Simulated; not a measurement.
# Si₂C+ (doublet): one geometry, many settings

What do other methods and options give for Si₂C+ (doublet) at this geometry, and how long do they take?

Method: the settings change from run to run; program: unnamed code, Gaussian basis.

18 further runs of the same task are left out: 6 that didn't finish, 12 set aside as unsound or not needed.

## Step 1: The system

The geometry is a PBE0/def2-TZVP stationary point (not a proven minimum) of the parent state, kept for this charge and spin.

3 atoms, charge 1, spin multiplicity 2.

Atoms are counted from 1 here; the program's logs count them from 0.

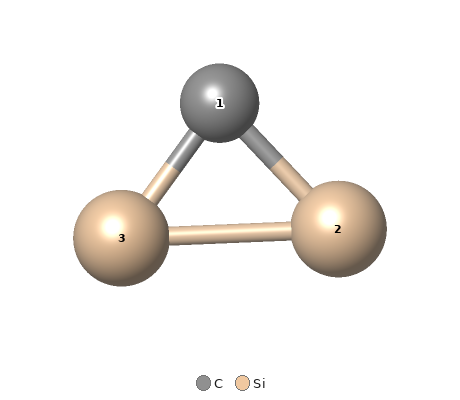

The geometry (carbon grey, silicon light orange); atoms are numbered from 1 in the order of the file.

## Step 2: MP2 on ROHF/cc-pVDZ

in.yaml

```yaml
crystal:
  periodic: [false, false, false]
  atoms:
    - {symbol: C, position_ang: [0.000000, -1.134324, -0.058627]}
    - {symbol: Si, position_ang: [0.000000, 0.227422, 1.155842]}
    - {symbol: Si, position_ang: [0.000000, 0.257669, -1.130771]}
basis:
  gaussian: {orbitals: cc-pVDZ}
total_charge: 1
magnetization: {spin_polarized: false, initial_magnetization: 1}
correlation: {method: mp2, electrons: outside_noble_gas}
output: {forces: true}
```

Started as:

```sh
$ dft run in.yaml --threads 1 --pin off --events-out ev --progress --plain --max-ram 2393MiB
```

Standard output:

```text
Functional definition: HF
  name "HF"
  cite "Fock, Z. Phys. 61, 126 (1930) doi:10.1007/BF01340294"
  parent pbe
  exchange = exact_x
  correlation = 0
503 factors; integrals over basis functions are off by at most 8.2e-4 eV
mean field evaluation 1: about -16734.2740 eV, gradient 4.8e1 eV
mean field evaluation 2: about -16734.2827 eV, gradient 4.8e1 eV
mean field evaluation 4: about -16741.8219 eV, gradient 5.3e0 eV
mean field evaluation 8: about -16742.0589 eV, gradient 3.7e-1 eV
mean field evaluation 16: about -16742.1119 eV, gradient 1.9e-3 eV
mean field evaluation 32: about -16742.1119 eV, gradient 7.0e-6 eV
mean field evaluation 64: about -16741.7652 eV, gradient 5.1e-1 eV
mean field evaluation 96: about -16742.0787 eV, gradient 1.1e0 eV
mean field evaluation 128: about -16741.7358 eV, gradient 3.2e-6 eV
mean field evaluation 160: about -16742.0946 eV, gradient 4.4e-1 eV
mean field evaluation 192: about -16742.1119 eV, gradient 1.3e-5 eV
mean field -16742.11186023 eV, -615.2612626526 hartree, gradient 6.8e-6 eV, S^2 0.750000; 16 other end points of the search recorded, 0 dependent functions left out
unrestricted determinant -16743.02117519 eV, -615.2946793608 hartree, S^2 1.7535
11 core orbitals not correlated: weight in the atoms' cores, before any rotation towards them, 1.000 or more for the frozen orbitals, at most 0.000 for the correlated occupied ones
reference -16742.11186023 eV, -615.2612626526 hartree; 6, 5 occupied and 33, 34 virtual orbitals, 503 factors
second order -7.63379730 eV of doubles, -0.13970392 eV of singles
the calculation of the forces begins
Total energy: -16749.88536146 eV, -615.5469335534 hartree
Atom 0 at     0.000000    -1.134324    -0.058627 Å, force     0.000000     2.648970     1.723752 eV/Å
Atom 1 at     0.000000     0.227422     1.155842 Å, force     0.000000    -2.292305     0.068919 eV/Å
Atom 2 at     0.000000     0.257669    -1.130771 Å, force    -0.000000    -0.356665    -1.792671 eV/Å
Dipole moment:    -0.000000     0.733768    -0.293724 e Å
```

It took 4.4 s on 1 thread of Arm Neoverse V1, shared host.

## Step 3: MP2 on UHF/6-31G

in.yaml

```yaml
crystal:
  periodic: [false, false, false]
  atoms:
    - {symbol: C, position_ang: [0.000000, -1.134324, -0.058627]}
    - {symbol: Si, position_ang: [0.000000, 0.227422, 1.155842]}
    - {symbol: Si, position_ang: [0.000000, 0.257669, -1.130771]}
basis:
  gaussian: {orbitals: 6-31G}
total_charge: 1
magnetization: {spin_polarized: true, initial_magnetization: 1}
correlation: {method: mp2, electrons: all}
scf: {lower_state_search: light}
```

Launched as before.

Standard output:

```text
Functional definition: HF
  name "HF"
  cite "Fock, Z. Phys. 61, 126 (1930) doi:10.1007/BF01340294"
  parent pbe
  exchange = exact_x
  correlation = 0
407 factors; integrals over basis functions are off by at most 9.0e-5 eV
mean field evaluation 1: about -16730.7986 eV, gradient 3.5e1 eV
mean field evaluation 2: about -16730.8053 eV, gradient 3.5e1 eV
mean field evaluation 4: about -16738.4055 eV, gradient 3.1e0 eV
mean field evaluation 8: about -16738.5557 eV, gradient 7.6e-1 eV
mean field evaluation 16: about -16739.6700 eV, gradient 1.5e-5 eV
mean field evaluation 32: about -16739.1792 eV, gradient 2.6e-1 eV
mean field evaluation 64: about -16739.2550 eV, gradient 5.6e-1 eV
mean field evaluation 96: about -16738.8155 eV, gradient 3.8e-2 eV
mean field evaluation 128: about -16739.1207 eV, gradient 4.1e0 eV
mean field evaluation 160: about -16739.2656 eV, gradient 7.8e-2 eV
mean field evaluation 192: about -16738.0802 eV, gradient 1.4e0 eV
mean field evaluation 224: about -16738.4870 eV, gradient 1.8e-2 eV
mean field -16739.66996238 eV, -615.1715245618 hartree, gradient 1.8e-6 eV, S^2 1.889519; 17 other end points of the search recorded, 0 dependent functions left out
reference -16739.66996238 eV, -615.1715245618 hartree; 17, 16 occupied and 18, 19 virtual orbitals, 407 factors
second order -3.91661300 eV of doubles, -0.00000000 eV of singles
Total energy: -16743.58657538 eV, -615.3154574346 hartree
```

Run time: 2.4 s. Hardware: 1 thread of Arm Neoverse V1, shared host.

From the report: ⟨S²⟩ of the determinant 1.890 (pure doublet: 0.75). The determinant is far from a pure spin state, so its energy mixes those of several spin states (harmless only where they are near-degenerate, as at dissociation).

## Step 4: MP2 on UHF/cc-pVDZ

in.yaml, as its differences from that of step 3:

```diff
@@ -7,6 +7,5 @@
 basis:
-  gaussian: {orbitals: 6-31G}
+  gaussian: {orbitals: cc-pVDZ}
 total_charge: 1
 magnetization: {spin_polarized: true, initial_magnetization: 1}
-correlation: {method: mp2, electrons: all}
-scf: {lower_state_search: light}
+correlation: {method: mp2, electrons: outside_noble_gas}
```

Launched as before.

Standard output:

```text
Functional definition: HF
  name "HF"
  cite "Fock, Z. Phys. 61, 126 (1930) doi:10.1007/BF01340294"
  parent pbe
  exchange = exact_x
  correlation = 0
503 factors; integrals over basis functions are off by at most 8.2e-4 eV
mean field evaluation 1: about -16734.2045 eV, gradient 3.6e1 eV
mean field evaluation 2: about -16734.2132 eV, gradient 3.6e1 eV
mean field evaluation 4: about -16742.0377 eV, gradient 3.7e0 eV
mean field evaluation 8: about -16742.3102 eV, gradient 7.9e-1 eV
mean field evaluation 16: about -16743.0212 eV, gradient 7.9e-3 eV
mean field evaluation 32: about -16742.4927 eV, gradient 2.4e-1 eV
mean field evaluation 64: about -16742.1948 eV, gradient 1.1e0 eV
mean field evaluation 96: about -16741.4464 eV, gradient 6.8e0 eV
mean field evaluation 128: about -16741.1560 eV, gradient 1.0e0 eV
mean field evaluation 160: about -16742.1948 eV, gradient 1.1e0 eV
mean field evaluation 192: about -16742.2757 eV, gradient 1.9e-6 eV
mean field evaluation 224: about -16741.3452 eV, gradient 5.3e-1 eV
mean field evaluation 256: about -16742.1664 eV, gradient 3.7e-1 eV
mean field evaluation 288: about -16742.1770 eV, gradient 1.7e-1 eV
mean field -16743.02117519 eV, -615.2946793608 hartree, gradient 2.5e-6 eV, S^2 1.753555; 20 other end points of the search recorded, 0 dependent functions left out
11 core orbitals not correlated: weight in the atoms' cores, before any rotation towards them, 1.000 or more for the frozen orbitals, at most 0.000 for the correlated occupied ones
reference -16743.02117519 eV, -615.2946793608 hartree; 6, 5 occupied and 33, 34 virtual orbitals, 503 factors
second order -5.98127994 eV of doubles, -0.00000000 eV of singles
Total energy: -16749.00245513 eV, -615.5144873443 hartree
```

Wall time 7.5 s (1 thread of Arm Neoverse V1, shared host).

From the report: ⟨S²⟩ of the determinant 1.754 (pure doublet: 0.75). The determinant is far from a pure spin state, so its energy mixes those of several spin states (harmless only where they are near-degenerate, as at dissociation).

## Step 5: MP2 on ROHF/STO-3G

in.yaml

```yaml
crystal:
  periodic: [false, false, false]
  atoms:
    - {symbol: C, position_ang: [0.000000, -1.134324, -0.058627]}
    - {symbol: Si, position_ang: [0.000000, 0.227422, 1.155842]}
    - {symbol: Si, position_ang: [0.000000, 0.257669, -1.130771]}
basis:
  gaussian: {orbitals: STO-3G}
total_charge: 1
magnetization: {spin_polarized: false, initial_magnetization: 1}
correlation: {method: mp2, electrons: valence}
output: {forces: true}
```

Launched as before.

Standard output:

```text
Functional definition: HF
  name "HF"
  cite "Fock, Z. Phys. 61, 126 (1930) doi:10.1007/BF01340294"
  parent pbe
  exchange = exact_x
  correlation = 0
257 factors; integrals over basis functions are off by at most 2.0e-5 eV
mean field evaluation 1: about -16542.9533 eV, gradient 4.0e1 eV
mean field evaluation 2: about -16542.9771 eV, gradient 4.0e1 eV
mean field evaluation 4: about -16549.5279 eV, gradient 1.9e0 eV
mean field evaluation 8: about -16549.8473 eV, gradient 7.6e-1 eV
mean field evaluation 16: about -16549.9438 eV, gradient 7.6e-2 eV
mean field evaluation 32: about -16538.6258 eV, gradient 2.9e1 eV
mean field evaluation 64: about -16549.6412 eV, gradient 6.8e-2 eV
mean field evaluation 96: about -16549.6484 eV, gradient 2.8e-1 eV
mean field evaluation 128: about -16542.8335 eV, gradient 8.3e0 eV
mean field evaluation 160: about -16549.9711 eV, gradient 1.4e-1 eV
mean field evaluation 192: about -16549.9230 eV, gradient 1.1e-1 eV
mean field evaluation 224: about -16549.5977 eV, gradient 2.8e0 eV
mean field evaluation 256: about -16549.9763 eV, gradient 6.3e-6 eV
mean field -16549.97625590 eV, -608.2004094275 hartree, gradient 1.4e-6 eV, S^2 0.750000; 13 other end points of the search recorded, 0 dependent functions left out
unrestricted determinant -16551.24824027 eV, -608.2471539911 hartree, S^2 1.9672
11 core orbitals not correlated: weight in the atoms' cores, before any rotation towards them, 1.000 or more for the frozen orbitals, at most 0.000 for the correlated occupied ones
reference -16549.97625590 eV, -608.2004094275 hartree; 6, 5 occupied and 6, 7 virtual orbitals, 257 factors
second order -4.35195441 eV of doubles, -0.10336703 eV of singles
the calculation of the forces begins
Total energy: -16554.43157733 eV, -608.3641394703 hartree
Atom 0 at     0.000000    -1.134324    -0.058627 Å, force    -0.000000     2.278098    -8.531872 eV/Å
Atom 1 at     0.000000     0.227422     1.155842 Å, force     0.000000     4.046748     5.959370 eV/Å
Atom 2 at     0.000000     0.257669    -1.130771 Å, force     0.000000    -6.324846     2.572501 eV/Å
Dipole moment:     0.000000     0.461596    -0.641168 e Å
```

Wall time 1.4 s (1 thread of Arm Neoverse V1, shared host).

## Step 6: CASCI(3,4)/STO-3G

in.yaml, as its differences from that of step 5:

```diff
@@ -10,3 +10,3 @@
 magnetization: {spin_polarized: false, initial_magnetization: 1}
-correlation: {method: mp2, electrons: valence}
-output: {forces: true}
+correlation: {active_space: {window: {electrons: 3, orbitals: 4}, fixed_orbitals: true}}
+scf: {lower_state_search: off}
```

Same command.

Standard output:

```text
Functional definition: HF
  name "HF"
  cite "Fock, Z. Phys. 61, 126 (1930) doi:10.1007/BF01340294"
  parent pbe
  exchange = exact_x
  correlation = 0
these checks for a lower state are left out or cut short: stability, starts, cluster_reference, orbital_swaps, neighbouring_geometries, increment
257 factors; integrals over basis functions are off by at most 2.0e-5 eV
mean field evaluation 1: about -16542.9533 eV, gradient 4.0e1 eV
mean field evaluation 2: about -16542.9771 eV, gradient 4.0e1 eV
mean field evaluation 4: about -16549.5279 eV, gradient 1.9e0 eV
mean field evaluation 8: about -16549.8473 eV, gradient 7.6e-1 eV
mean field evaluation 16: about -16549.9438 eV, gradient 7.6e-2 eV
mean field evaluation 32: about -16549.9763 eV, gradient 1.4e-6 eV
mean field -16549.97625590 eV, -608.2004094275 hartree, gradient 1.4e-6 eV, S^2 0.750000; 0 other end points of the search recorded, 0 dependent functions left out
reference -16549.97625590 eV, -608.2004094275 hartree; 17, 16 occupied and 6, 7 virtual orbitals, 257 factors
state -16550.33388946 eV, -608.2135522185 hartree
Total energy: -16550.33388946 eV, -608.2135522185 hartree
Checks for a lower state left out: stability, starts, cluster_reference, orbital_swaps, neighbouring_geometries, increment
```

Run time: 0.15 s. Hardware: 1 thread of Arm Neoverse V1, shared host.

From the report: 12 determinants; active occupations 1.81, 1.00, 0.19, 0.00.

## Step 7: CISD/def2-SVPD

in.yaml

```yaml
crystal:
  periodic: [false, false, false]
  atoms:
    - {symbol: C, position_ang: [0.000000, -1.134324, -0.058627]}
    - {symbol: Si, position_ang: [0.000000, 0.227422, 1.155842]}
    - {symbol: Si, position_ang: [0.000000, 0.257669, -1.130771]}
basis:
  gaussian: {orbitals: def2-SVPD}
total_charge: 1
magnetization: {spin_polarized: false, initial_magnetization: 1}
correlation: {active_space: {ras: {orbitals: [5, 1, 51], electrons: 11, max_holes: 2, max_particles: 2}, fixed_orbitals: true}}
```

Same command.

Standard output:

```text
Functional definition: HF
  name "HF"
  cite "Fock, Z. Phys. 61, 126 (1930) doi:10.1007/BF01340294"
  parent pbe
  exchange = exact_x
  correlation = 0
662 factors; integrals over basis functions are off by at most 5.5e-4 eV
mean field evaluation 1: about -16728.1007 eV, gradient 4.9e1 eV
mean field evaluation 2: about -16728.1051 eV, gradient 4.9e1 eV
mean field evaluation 4: about -16735.8222 eV, gradient 5.5e0 eV
mean field evaluation 8: about -16736.0696 eV, gradient 3.9e-1 eV
mean field evaluation 16: about -16736.1310 eV, gradient 8.1e-3 eV
mean field evaluation 32: about -16736.1310 eV, gradient 3.9e-2 eV
mean field evaluation 64: about -16735.8158 eV, gradient 5.2e-1 eV
mean field evaluation 96: about -16736.0449 eV, gradient 9.6e-1 eV
mean field evaluation 128: about -16735.7895 eV, gradient 3.3e-3 eV
mean field evaluation 160: about -16735.9639 eV, gradient 2.4e0 eV
mean field evaluation 192: about -16736.1309 eV, gradient 2.9e-2 eV
mean field -16736.13100986 eV, -615.0414704554 hartree, gradient 2.5e-6 eV, S^2 0.750000; 15 other end points of the search recorded, 0 dependent functions left out
reference -16736.13100986 eV, -615.0414704554 hartree; 17, 16 occupied and 51, 52 virtual orbitals, 662 factors
state -16743.58740169 eV, -615.3154878009 hartree
Total energy: -16743.58740169 eV, -615.3154878009 hartree
```

It took 13 s on 1 thread of Arm Neoverse V1, shared host.

From the report: 88,354 determinants.

## Step 8: MP2 on UHF/6-31G

in.yaml

```yaml
crystal:
  periodic: [false, false, false]
  atoms:
    - {symbol: C, position_ang: [0.000000, -1.134324, -0.058627]}
    - {symbol: Si, position_ang: [0.000000, 0.227422, 1.155842]}
    - {symbol: Si, position_ang: [0.000000, 0.257669, -1.130771]}
basis:
  gaussian: {orbitals: 6-31G, point_charges: [{charge: 1.00, position_ang: [4.431, -0.085, -0.210]}]}
total_charge: 1
magnetization: {spin_polarized: true, initial_magnetization: 1}
correlation: {method: mp2, electrons: all}
```

Launched as before.

Standard output:

```text
Functional definition: HF
  name "HF"
  cite "Fock, Z. Phys. 61, 126 (1930) doi:10.1007/BF01340294"
  parent pbe
  exchange = exact_x
  correlation = 0
407 factors; integrals over basis functions are off by at most 9.0e-5 eV
mean field evaluation 1: about -16727.6758 eV, gradient 3.6e1 eV
mean field evaluation 2: about -16727.6825 eV, gradient 3.6e1 eV
mean field evaluation 4: about -16735.3585 eV, gradient 3.1e0 eV
mean field evaluation 8: about -16735.4945 eV, gradient 6.3e-1 eV
mean field evaluation 16: about -16736.6396 eV, gradient 6.9e-5 eV
mean field evaluation 32: about -16736.1677 eV, gradient 2.1e-1 eV
mean field evaluation 64: about -16736.6340 eV, gradient 1.9e-1 eV
mean field evaluation 96: about -16734.0804 eV, gradient 2.5e0 eV
mean field evaluation 128: about -16736.6309 eV, gradient 5.2e-1 eV
mean field evaluation 160: about -16735.4549 eV, gradient 5.1e-2 eV
mean field -16736.63962694 eV, -615.0601617884 hartree, gradient 2.3e-6 eV, S^2 1.887496; 13 other end points of the search recorded, 0 dependent functions left out
reference -16736.63962694 eV, -615.0601617884 hartree; 17, 16 occupied and 18, 19 virtual orbitals, 407 factors
second order -3.92299855 eV of doubles, -0.00000000 eV of singles
Total energy: -16740.56262549 eV, -615.2043293260 hartree
```

It took 1.9 s on 1 thread of Arm Neoverse V1, shared host.

From the report: ⟨S²⟩ of the determinant 1.887 (pure doublet: 0.75). The determinant is far from a pure spin state, so its energy mixes those of several spin states (harmless only where they are near-degenerate, as at dissociation).

(Part 1 of 2 ends here.)
